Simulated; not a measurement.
# Phonons of KI

KI in the cubic space group Fm3̄m, with a = 6.817 Å. The phonons were computed with LDA from displaced atoms in supercells that cover a 6 × 6 × 6 mesh of wavevectors (a plane-wave cutoff of 420 eV and 6 × 6 × 6 k-points for the unit cell), at the computed lattice constants. The density of states is smoothed a little.

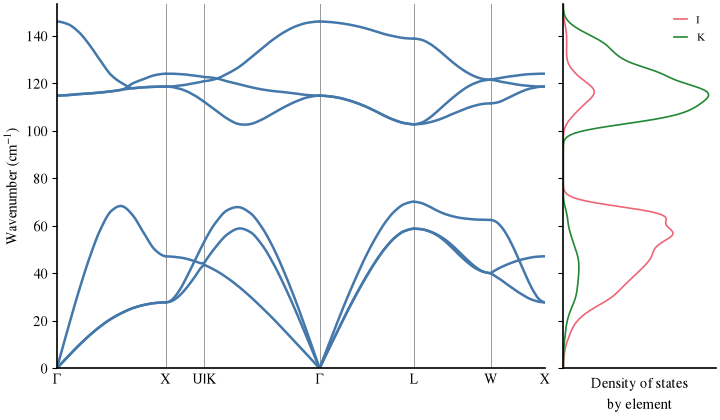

Between 70.2 and 103 cm⁻¹ there are no modes; this gap parts the acoustic from the optical branches. Under the gap I carries about 90 % of the kinetic energy, over it K carries about 90 %. The density of states peaks near 116 cm⁻¹; half of all modes lie below 70.0 cm⁻¹. The slopes of the acoustic branches next to Γ give speeds of sound towards X of 1.0 km/s for the two transverse waves and 3.4 km/s for the longitudinal one. Along Γ–X, for example, the two lowest branches coincide: they are the transverse acoustic pair, which reaches 27.8 cm⁻¹ at X. At 300 K the thermal energy kT corresponds to 209 cm⁻¹; the harmonic heat capacity then reaches 98 % of the classical 3R per mole of atoms. The zero-point energy comes to 15.4 meV per atom. Close to Γ the long-range electric field of the longitudinal optical vibrations matters: towards X the highest mode starts at 146 cm⁻¹, while without that field no zone-centre mode would lie above 115 cm⁻¹.

Run time: 40 min on 16 threads of Arm Neoverse V2, shared host (finite-displacement phonons and thermal conductivity, LDA, KI, 2 atoms in the unit cell, k-mesh 6×6×6, cutoff 420 eV, q-mesh 6×6×6, third-order supercell 3×3×3, dense mesh 15×15×15).
